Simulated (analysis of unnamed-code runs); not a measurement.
# V_F in NaF: formation energy and charge states

An F vacancy (V_F) in NaF (Fm3̄m), in a supercell of 54 atoms. The total energies were computed with PBEsol. Zero on the horizontal axis is the valence edge.

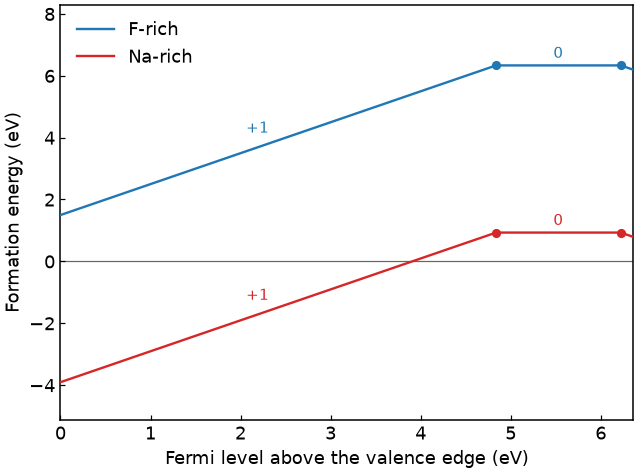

As the Fermi level rises through the gap, the lowest state goes +1 → 0 → −1. The transition levels are ε(+1/0) = 4.84 eV and ε(0/−1) = 6.22 eV above the valence edge. ε(0/−1) lies so close to a band edge that a cell of 54 atoms can't tell it from a shallow level. Going from F-rich to Na-rich conditions lowers all formation energies by 5.40 eV and leaves the transition levels where they are. Under Na-rich conditions the energy falls below zero for some positions of the Fermi level, where the crystal would take up the defect by itself. Each limit is set by that element alone; where another compound of these elements is stable, the true range is narrower. Charge states from +1 to −1 were run. Charged states carry corrections for the periodic images and the potential's zero, of up to 0.47 eV. The gap of 6.36 eV is that of PBEsol, which is as a rule too small; with a hybrid functional levels can move by an eV or more too. The host's structure is taken as given; whether NaF has it at room conditions isn't tested.

Wall times in the study that this comes from, which may hold more runs than are used here, on shared hosts:

| program | run | level | formula | atoms | charge | k-mesh | cutoff | basis | hardware | runs | wall time |
| --- | --- | --- | --- | --- | --- | --- | --- | --- | --- | --- | --- |
| unnamed code | relaxation of atoms | PBEsol | NaF | 54 | 0 | 1×1×1 | 420 eV | – | 4 threads of Arm Neoverse V1 | 1 | 6.8 s |
| unnamed code | SCF | PBEsol | NaF | 2 | 0 | 14×14×14 | 420 eV | – | 1 thread of Arm Neoverse V1 | 1 | 3.8 s |
| unnamed code | SCF | PBEsol | NaF | 54 | 0 | 1×1×1 | 420 eV | – | 1 thread of Arm Neoverse V1 | 1 | 30 s |
| unnamed code | relaxation of atoms | PBEsol | Na27F26 | 53 | -1 | 1×1×1 | 420 eV | – | 1 thread of Arm Neoverse V1 | 1 | 84 s |
| unnamed code | relaxation of atoms | PBEsol | Na27F26 | 53 | +1 | 1×1×1 | 420 eV | – | 1 thread of Arm Neoverse V1 | 1 | 85 s |
| unnamed code | relaxation of atoms | PBEsol, spin-polarised | Na27F26 | 53 | 0 | 1×1×1 | 420 eV | – | 1 thread of Arm Neoverse V1 | 1 | 3.2 min |
